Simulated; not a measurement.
# Bands by layer and vacuum level of monolayer T-NbTe2, part 3 of 3

Wanted: the bands by layer, the work function or ionisation potential, and valence spectra of monolayer T-NbTe2. The plain 1×1 cell leaves out the charge-density wave that the real sheet forms.

DFT, PBEsol, plane-wave PAW, default files, scalar-relativistic (the session's first sound run).

So far, work function, upper face (eV): step 3 (relaxation) 4.71; step 4 (bands by layer) 4.71.

### Step 5. With spin–orbit coupling

This step: DFT, PBEsol, plane-wave PAW, default files, with spin-orbit coupling.

Spin–orbit coupling splits and shifts levels of heavy atoms, so the bands are solved again with spinors.

The input, input.yaml:

```yaml
crystal:
  lattice:
    - [3.7204640794, 3.0e-10, 0.0]
    - [-1.86023204, 3.2220164065, 0.0]
    - [0.0, 0.0, 18.6365772019]
  atoms:
    - { symbol: Te, position: [0.3333333333, 0.6666666667, 0.5961024613] }
    - { symbol: Nb, position: [0.0, 0.0, 0.5] }
    - { symbol: Te, position: [0.6666666667, 0.3333333333, 0.4038975387] }
kpoints:
  mp_grid: { grid: [12, 12, 1] }
  band_path:
    path:
      - [0.3333333333333, 0.3333333333333, 0.0]
      - [0.0, 0.0, 0.0]
      - [0.5, 0.0, 0.0]
      - [0.3333333333333, 0.3333333333333, 0.0]
    npoints: 20
scf:
  occupations: { method: fermi_dirac, width: 0.05 }
  n_extra_bands: 16
hamiltonian:
  xc: pbesol
  pseudopotentials: { kind: paw_fr }
output:
  forces: true
  write_potential: true
  volumetric_format: []
  fatbands: true
magnetization:
  noncollinear: true
  spin_orbit: true
```

Started as:

```sh
> dft run input.yaml --threads 2 --pin off --max-ram 4096MiB --backend cpu --events-out ev --progress --plain --runs-dir out
```

Numbers of over 12 decimals in the logs are rounded to 6 here.

The log of the run:

```text
[...]
non-collinear run that drives no moment, with spin-orbit: no starting moment large enough to seed its density (crystal.atoms[].spin), no starting occupations that ask for one, no magnetisation constraint and no magnetic field, so the semilocal B_xc is pinned to zero
Crystal: 3 atoms, lattice volume = 223.404 Å³
Basis set: ecut = 420 eV, 4395 PW (Γ), exchange–correlation on 50×50×250 points (8 copies of the dense FFT grid, shifted against one another)
Bands: 61, of which v1, the nominal top of the filled ones, is band 45 counted from 1 (44 counted from 0)
Symmetry: 12 space group operations + 12 with time reversal
[...]
k-points: 19 of 144
Projection manifold: j_resolved (fully-relativistic pseudo-atomic orbitals)
[...]
SCF iter   1: F=—  HF=-18306.848664 eV  |F-HF|=—  |Δ(HF+E_count)|=         —  Δρ=3.09e-2  dr2=3.62e0  dr2_m=0.00e0 (ungated)  ethr=3.10e-3  |M|=0.00e0 ∫|m|=0.00e0 μB  |m|>n=0.0e0 m-floor=0.0e0 τ_xc=0.0e0  β_m=1.00  ⟨swp⟩=9.9  Hψ=6502  notcnv=0  defer=80
[...]
spin=Noncollinear: LDOS preconditioning applied to the charge; magnetization (m_x, m_y, m_z) channels mix plain (no charge-response kernel on spin).
SCF iter   2: F=—  HF=-18306.126330 eV  |F-HF|=—  |Δ(HF+E_count)|=   7.22e-1  Δρ=1.94e-2  dr2=9.17e-1  dr2_m=0.00e0 (ungated)  ethr=3.10e-3  |M|=0.00e0 ∫|m|=0.00e0 μB  |m|>n=0.0e0 m-floor=0.0e0 τ_xc=0.0e0  β_m=0.84  ⟨swp⟩=3.1  Hψ=2529  notcnv=0  defer=141
[...]
SCF iter   8: F=-18305.911453 eV  HF=-18305.911453 eV  |F-HF|=6.37e-8  |Δ(HF+E_count)|=   4.22e-7  Δρ=4.44e-6  dr2=6.81e-8  dr2_m=0.00e0 (ungated)  ethr=2.22e-10  |M|=0.00e0 ∫|m|=0.00e0 μB  |m|>n=0.0e0 m-floor=0.0e0 τ_xc=0.0e0  ⟨swp⟩=21.1  Hψ=10711  notcnv=0
SCF 1 converged in 8 iterations: F = -18305.911453 eV  dr2 = 6.81e-8
[...]
SCF converged after 8 iterations
Magnetization: |M| = 0.0000 μB,  M = (+0.0000, +0.0000, +0.0000) μB
Absolute magnetization: 0.0000 μB (∫|m|)
  site 0: m = (+0.0000, +0.0000, +0.0000) μB, |m| = 0.0000 μB  (R = 1.15 Å)
  site 1: m = (+0.0000, +0.0000, +0.0000) μB, |m| = 0.0000 μB  (R = 1.15 Å)
  site 2: m = (+0.0000, +0.0000, +0.0000) μB, |m| = 0.0000 μB  (R = 1.15 Å)
Free energy (F): -18305.911453 eV
[...]
Internal energy: -18305.890486 eV  (E = F + TS)
E sigma→0 (E₀):  -18305.900969 eV
Entropy (-TS):   -0.020967 eV (-6.989 meV/atom)
Fermi energy:    1.129588 eV
[...]
--- Forces (eV/Å), atoms counted from 1 ---
  atom   1  Te    -0.00000000    -0.00000000     0.05627685
  atom   2  Nb    -0.00000000    -0.00000000     0.00000000
  atom   3  Te     0.00000000     0.00000000    -0.05627685
  max |Σ_I F_I| component: 1.16e-18 eV/Å
--- Band table (eV; the first three rows and the last of 19) ---
  k-point 0: bands = [... 41 lower, 1.0805, 1.1841, 1.1841, 1.2382, 1.2382, 1.7569, 1.7569, 2.4714, ... 12 higher]
  k-point 1: bands = [... 41 lower, 0.6473, 0.9337, 0.9337, 1.1418, 1.1418, 1.9987, 1.9987, 2.4887, ... 12 higher]
  k-point 2: bands = [... 41 lower, -0.0188, 0.5740, 0.5740, 1.0155, 1.0155, 2.2038, 2.2038, 2.6163, ... 12 higher]
  k-point 18: bands = [... 41 lower, -1.3508, -1.2892, -1.2892, 2.2119, 2.2119, 2.2135, 2.2135, 2.3802, ... 12 higher]
```

It took 2.2 min on 2 threads of Arm Neoverse V2, shared host; peak memory 1.2 GiB; 4.4 min of CPU time.

Numbers from this step:

| Property | Result |
| --- | --- |
| free energy | -18305.9115 eV |
| energy at zero smearing | -18305.9010 eV |
| smearing term TS | 0.02097 eV |
| Fermi energy | 1.130 eV |
| work function, upper face | 4.686 eV |
| work function, lower face | 4.686 eV |

The electronic bands at the labelled points (eV, zero at the Fermi level; # counts the bands kept):

```
point     #9    #10    #11    #12    #13    #14   #15   #16
    K  -2.48  -2.48  -2.42  -2.42   1.08   1.08  1.08  1.08
    Γ  -0.05  -0.05   0.05   0.05   0.11   0.11  0.63  0.63
    M  -1.97  -1.97  -0.83  -0.83  -0.63  -0.63  1.40  1.40
    K  -2.48  -2.48  -2.42  -2.42   1.08   1.08  1.08  1.08
```

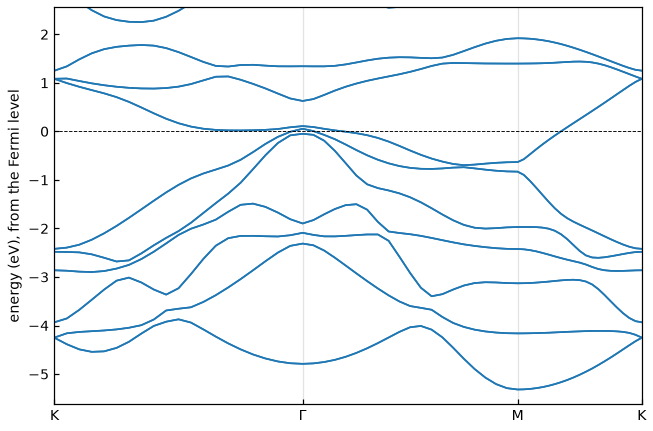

Electronic bands along the path.

Side by side:

```
                      quantity  this run  base run  difference
work function, upper face (eV)    4.6861    4.7115     -0.0254
work function, lower face (eV)    4.6861    4.7115     -0.0254
```

Of the bands kept, 4 cross the Fermi level on this path (spinor bands, one electron each).

### Step 6. With LDA

This step: DFT, LDA, plane-wave PAW, default files, scalar-relativistic.

The run is repeated with LDA on the same cell, to see how much the levels hang on the functional.

The input, input.yaml:

```yaml
crystal:
  lattice:
    - [3.7204640794, 3.0e-10, 0.0]
    - [-1.86023204, 3.2220164065, 0.0]
    - [0.0, 0.0, 18.6365772019]
  atoms:
    - { symbol: Te, position: [0.3333333333, 0.6666666667, 0.5961024613] }
    - { symbol: Nb, position: [0.0, 0.0, 0.5] }
    - { symbol: Te, position: [0.6666666667, 0.3333333333, 0.4038975387] }
kpoints:
  mp_grid: { grid: [12, 12, 1] }
scf:
  occupations: { method: fermi_dirac, width: 0.05 }
  n_extra_bands: 8
hamiltonian:
  xc: lda
  pseudopotentials: { kind: paw }
output:
  forces: true
  write_potential: true
  volumetric_format: []
  eigenstates:
    kpoints:
      - [0.33333333, 0.33333333, 0.0]
      - [0.31666667, 0.31666667, 0.0]
      - [0.3, 0.3, 0.0]
      - [0.28333333, 0.28333333, 0.0]
      - [0.26666667, 0.26666667, 0.0]
      - [0.25, 0.25, 0.0]
      # [... 40 more points ...]
      - [0.36666667, 0.26666667, 0.0]
      - [0.35, 0.3, 0.0]
    e_range: [-8.0, 4.0]
    unfold:
      supercell_matrix: [[1, 0, 0], [0, 1, 0], [0, 0, 1]]
      layers:
        axis: 3
        edges: [0.187803, 0.426826, 0.451217, 0.548783, 0.573174, 0.812197]
```

The log of the run:

```text
[...]
Crystal: 3 atoms, lattice volume = 223.404 Å³
Basis set: ecut = 420 eV, 4395 PW (Γ)
Bands: 31, of which v1, the nominal top of the filled ones, is band 23 counted from 1 (22 counted from 0)
Symmetry: 12 space group operations
[...]
k-points: 19 of 144
[...]
SCF iter   1: F=—  HF=-18098.016261 eV  |F-HF|=—  |Δ(HF+E_count)|=         —  Δρ=3.32e-3  dr2=1.21e-2  ethr=1.77e-3  ⟨swp⟩=9.0  Hψ=3023  notcnv=0  defer=8
[...]
SCF iter   7: F=-18098.013388 eV  HF=-18098.013388 eV  |F-HF|=4.72e-9  |Δ(HF+E_count)|=   1.38e-7  Δρ=2.17e-6  dr2=1.50e-8  ethr=2.22e-10  ⟨swp⟩=18.5  Hψ=4398  notcnv=0
SCF 1 converged in 7 iterations: F = -18098.013388 eV  dr2 = 1.50e-8
[...]
SCF converged after 7 iterations
Free energy (F): -18098.013388 eV
[...]
Internal energy: -18097.992117 eV  (E = F + TS)
E sigma→0 (E₀):  -18098.002753 eV
Entropy (-TS):   -0.021271 eV (-7.090 meV/atom)
Fermi energy:    0.924372 eV
[...]
--- Forces (eV/Å), atoms counted from 1 ---
  atom   1  Te    -0.00000000    -0.00000000    -0.18795468
  atom   2  Nb     0.00000000     0.00000000     0.00000000
  atom   3  Te     0.00000000     0.00000000     0.18795468
  max |Σ_I F_I| component: 2.31e-18 eV/Å
--- Band table (eV; the first three rows and the last of 19) ---
  k-point 0: bands = [... 19 lower, -0.8705, 0.9419, 0.9740, 0.9740, 1.8874, 1.8874, 4.7390, 4.7390, ... 4 higher]
  k-point 1: bands = [... 19 lower, -0.5382, 0.4703, 0.7137, 0.9271, 1.9055, 2.1078, 4.2025, 4.6266, ... 4 higher]
  k-point 2: bands = [... 19 lower, -0.7316, -0.2122, 0.3271, 0.8144, 2.0021, 2.3664, 3.5423, 4.4518, ... 4 higher]
  k-point 18: bands = [... 19 lower, -1.8456, -1.5401, -1.5401, 2.0134, 2.0705, 2.0705, 4.0120, 4.0120, ... 4 higher]
```

It took 8.6 s on 2 threads; peak memory 0.49 GiB; 17 s of CPU time.

Numbers from this step:

```yaml
free_energy: -18098.0134 eV
energy_at_zero_smearing: -18098.0028 eV
smearing_term_ts: 0.02127 eV
fermi_energy: 0.9244 eV
work_function_upper_face: 4.907 eV
work_function_lower_face: 4.907 eV
```

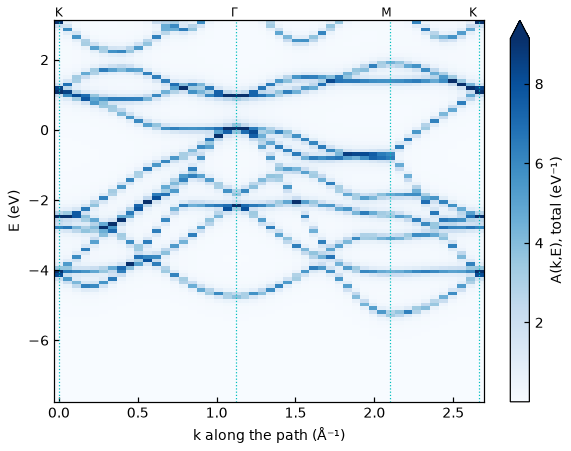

A(k,E), total over k along the path and E. Zero: Fermi level.

Peaks of A(k,E) at the labelled points: for each region the eleven nearest the zero at most, each over 6 % of that point's highest, and the highest may be left out; weight and spread sum the levels within three half widths or 0.3 eV, so near peaks share levels. Peaks of the spectral function, the first 40 of 57 rows:

| point | weight on | E (eV) | A (1/eV) | weight near the peak | rms spread of levels (eV) |
| --- | --- | --- | --- | --- | --- |
| K | total | -4.14 | 8.132 | 3 | 0.06 |
| K | total | -4.02 | 13.59 | 3 | 0.06 |
| K | total | -2.76 | 6.508 | 3 | 0.144 |
| K | total | -2.46 | 12.82 | 2 | 0 |
| K | total | 1.14 | 15.68 | 3 | 0.027 |
| K | total | 3.08 | 12.46 | 2 | 0 |
| K | top | -4.14 | 2.387 | 0.818 | 0.061 |
| K | top | -4.02 | 3.528 | 0.818 | 0.061 |
| K | top | -2.76 | 2.418 | 0.851 | 0.152 |
| K | top | -2.46 | 3.044 | 0.471 | 0 |
| K | top | 1.14 | 1.741 | 0.29 | 0.016 |
| K | top | 3.08 | 1.895 | 0.304 | 0 |
| K | middle | -4.02 | 3.735 | 0.722 | 0.052 |
| K | middle | -2.46 | 5.618 | 0.886 | 0 |
| K | middle | 1.14 | 10.93 | 2.155 | 0.028 |
| K | middle | 3.08 | 7.606 | 1.221 | 0 |
| Γ | total | -4.74 | 6.166 | 1 | 0 |
| Γ | total | -2.18 | 12.84 | 2 | 0 |
| Γ | total | -1.8 | 6.54 | 1 | 0 |
| Γ | total | 0.04 | 17.62 | 3 | 0.015 |
| Γ | total | 0.96 | 12.75 | 2 | 0 |
| Γ | top | -4.74 | 1.366 | 0.222 | 0 |
| Γ | top | -2.18 | 1.473 | 0.226 | 0 |
| Γ | top | -1.8 | 1.968 | 0.308 | 0 |
| Γ | top | 0.02 | 1.413 | 0.24 | 0.015 |
| Γ | top | 0.96 | 4.533 | 0.714 | 0 |
| Γ | middle | -4.74 | 3.056 | 0.496 | 0 |
| Γ | middle | -2.18 | 7.945 | 1.245 | 0 |
| Γ | middle | -1.8 | 1.469 | 0.21 | 0 |
| Γ | middle | 0.04 | 12.13 | 2.038 | 0.014 |
| Γ | middle | 0.96 | 1.222 | 0.186 | 0 |
| M | total | -5.24 | 6.305 | 1 | 0 |
| M | total | -4.08 | 6.279 | 1 | 0 |
| M | total | -3.08 | 6.228 | 1 | 0 |
| M | total | -2.42 | 6.457 | 1 | 0 |
| M | total | -1.88 | 6.376 | 1 | 0 |
| M | total | -0.82 | 6.967 | 2 | 0.074 |
| M | total | -0.66 | 6.829 | 2 | 0.074 |
| M | total | 1.38 | 6.442 | 1 | 0 |
| M | total | 1.88 | 6.302 | 1 | 0 |

From the Fermi level. The planar mean, electrostatic potential by z:

```csv
z (Å),"planar mean, electrostatic potential (eV)"
0,4.91
1,4.91
2,4.91
3,4.91
4,4.90
5,4.86
6,4.07
7,-2.27
8,-3.13
9,-11.2
10,-5.84
11,0.332
12,-0.0975
13,4.61
14,4.89
15,4.91
16,4.91
17,4.91
18,4.91
```

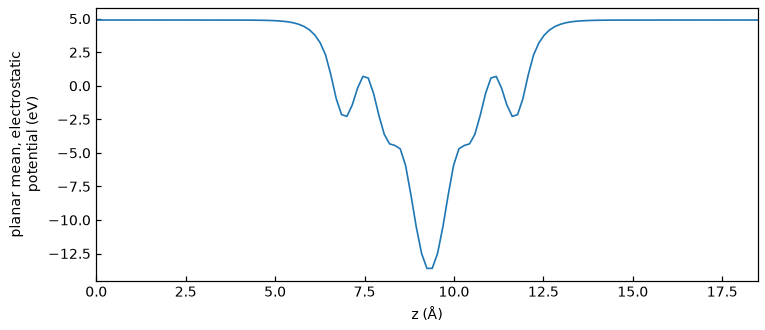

Planar mean, electrostatic potential, plotted against z.

Levels are drawn here with a half width of 0.05 eV, so heights of A(k,E) don't compare between steps with other widths.

Side by side:

| quantity | this run | base run | difference |
| --- | --- | --- | --- |
| work function, upper face (eV) | 4.907 | 4.7115 | 0.196 |
| work function, lower face (eV) | 4.907 | 4.7115 | 0.196 |

One result that differs is the work function, upper face, 4.91 eV against 4.71 eV.

### Step 7. Another try

In this try the input is made faulty on purpose, to show what that does.

This step: DFT, PBEsol, plane-wave PAW, default files, scalar-relativistic; changed: total_charge = -6, scf.max_iter = 75.

input.yaml, the sections that differ from step 6:

```yaml
scf:
  occupations: { method: fermi_dirac, width: 0.05 }
  n_extra_bands: 8
  max_iter: 75
hamiltonian:
  xc: pbesol
  pseudopotentials: { kind: paw }
output:
  forces: true
  write_potential: true
  volumetric_format: []
  dos:
    projected: true
    de: 0.05
    e_range: [-30, 12]
    method: { smearing: { sigma: 0.15, scheme: gaussian } }
total_charge: -6
# crystal, kpoints: as in step 6
```

The log of the run:

```text
[...]
Crystal: 3 atoms, lattice volume = 223.404 Å³
Basis set: ecut = 420 eV, 4395 PW (Γ), exchange–correlation on 50×50×250 points (8 copies of the dense FFT grid, shifted against one another)
Bands: 34, of which v1, the nominal top of the filled ones, is band 26 counted from 1 (25 counted from 0)
Symmetry: 12 space group operations
[...]
k-points: 19 of 144
[...]
SCF iter   1: F=—  HF=-22798.653433 eV  |F-HF|=—  |Δ(HF+E_count)|=         —  Δρ=1.10e0  dr2=5.77e4  ethr=1.77e-3  ⟨swp⟩=50.2  Hψ=19003  notcnv=0  defer=79
[...]
SCF iter  43: F=-18281.196602 eV  HF=-18281.196602 eV  |F-HF|=4.40e-9  |Δ(HF+E_count)|=  1.78e-10  Δρ=1.36e-6  dr2=7.58e-9  ethr=1.96e-10  ⟨swp⟩=24.5  Hψ=7340  notcnv=0
SCF 1 converged in 43 iterations: F = -18281.196602 eV  dr2 = 7.58e-9
[...]
SCF converged after 43 iterations
Free energy (F): -18281.196602 eV
[...]
Internal energy: -18281.161160 eV  (E = F + TS)
E sigma→0 (E₀):  -18281.178881 eV
Entropy (-TS):   -0.035442 eV (-11.814 meV/atom)
Fermi energy:    3.469714 eV
[...]
--- Forces (eV/Å), atoms counted from 1 ---
  atom   1  Te     0.00000000     0.00000000     0.69465648
  atom   2  Nb     0.00000000     0.00000000     0.00000000
  atom   3  Te    -0.00000000    -0.00000000    -0.69465648
  max |Σ_I F_I| component: 2.31e-18 eV/Å
--- Band table (eV; the first three rows and the last of 19) ---
  k-point 0: bands = [... 22 lower, 1.5007, 2.5001, 2.5001, 2.5475, 2.5475, 2.7545, 3.9046, 5.3724, ... 4 higher]
  k-point 1: bands = [... 22 lower, 1.4219, 1.6615, 1.8968, 2.6448, 3.1205, 3.1221, 3.9530, 5.2447, ... 4 higher]
  k-point 2: bands = [... 22 lower, 1.3656, 1.6404, 1.7682, 2.5568, 3.4241, 3.5535, 3.9339, 5.0088, ... 4 higher]
  k-point 18: bands = [... 22 lower, 3.2165, 3.2165, 3.6107, 4.8457, 4.8457, 4.9914, 5.3919, 5.3919, ... 4 higher]
```

Elapsed: 33 s, on 2 threads; peak memory 0.51 GiB; 65 s of CPU time.

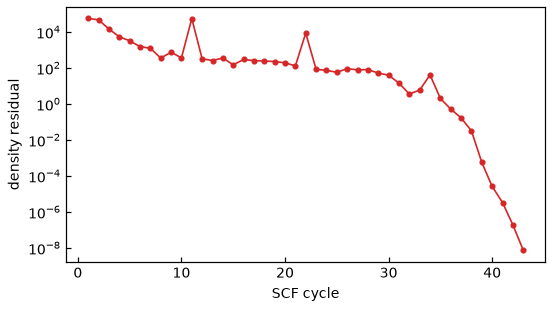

Residual by cycle in this run.

The run finished. A setting was moved off its sound value on purpose, so it serves as a test and not as the result.

The fault put into the input: a charge that the system can't hold (total_charge = -6).

The two runs compared:

| quantity | this run | sound run | difference |
| --- | --- | --- | --- |
| free energy (eV) | -18281.20 | -18299.62 | 18.4 |
| energy at zero smearing (eV) | -18281.18 | -18299.61 | 18.4 |
| smearing term TS (eV) | 0.035442 | 0.020993 | 0.0144 |
| Fermi energy (eV) | 3.4697 | 1.1106 | 2.36 |
| gap by band count (eV) | -2.2982 | -1.8189 | -0.479 |
| share of occupied states in no projected shell (of the occupied states in the window) | 0.1659 | 0.0101 | 0.156 |
| DOS at the Fermi level (states/eV/cell) | 4.0433 | 2.5097 | 1.53 |
| work function, upper face (eV) | 2.0324 | 4.7115 | -2.68 |
| work function, lower face (eV) | 2.0324 | 4.7115 | -2.68 |

One result that differs is the work function, upper face, 2.03 eV against 4.71 eV.

### Step 8. Results

| Property | Result |
| --- | --- |
| work function | 4.71 eV |

**Reading.** The Fermi level of monolayer T-NbTe2 lies 4.71 eV below the vacuum. At 21.2 eV the valence spectrum has its highest listed peaks within 10.8 eV at 0.2 eV (Nb 4d), 2.4 eV (Nb 4d) and 4.0 eV (Te 5p). At 1486.7 eV the valence spectrum has its highest listed peaks within 13 eV at 0.2 eV (Nb 4d), 2.4 eV (Te 5p), 4.0 eV (Te 5p) and 10.8 eV (Te 5s). The shell named is the one with most of the intensity, cross sections included, not always the one with most states there. In the main run, from 1486.7 eV towards hard X-rays the Te 5s share grows by 17 points, as its cross section falls more slowly with photon energy than those of the shells it gains on. With spin-orbit coupling on, the work function moves from 4.71 to 4.69 eV. With LDA, the work function moves from 4.71 to 4.91 eV. The structure comes from a computed Materials Project entry, not from a measurement. This material forms a charge-density wave below an ordering temperature, which the 1×1 cell can't hold. The in-plane lattice is the parent's, not this functional's own. Small or evenly spaced maxima in the DOS and spectra can be ripples of the k-mesh.

[Logs are printed without paths, hosts, clocks, repeated set-up lines and the standing remarks that a program may print on its own settings, such as how far it seeks lower states.]

[Hosts, paths, dates, database ids (printed as entryN), source tags and the programs' standing remarks are cut or masked in the printed files.]

[Maps of the electrostatic potential energy from the program leave out the sawtooth potential of an applied field or a dipole correction, so their vacuum need not be flat; work functions include it.]
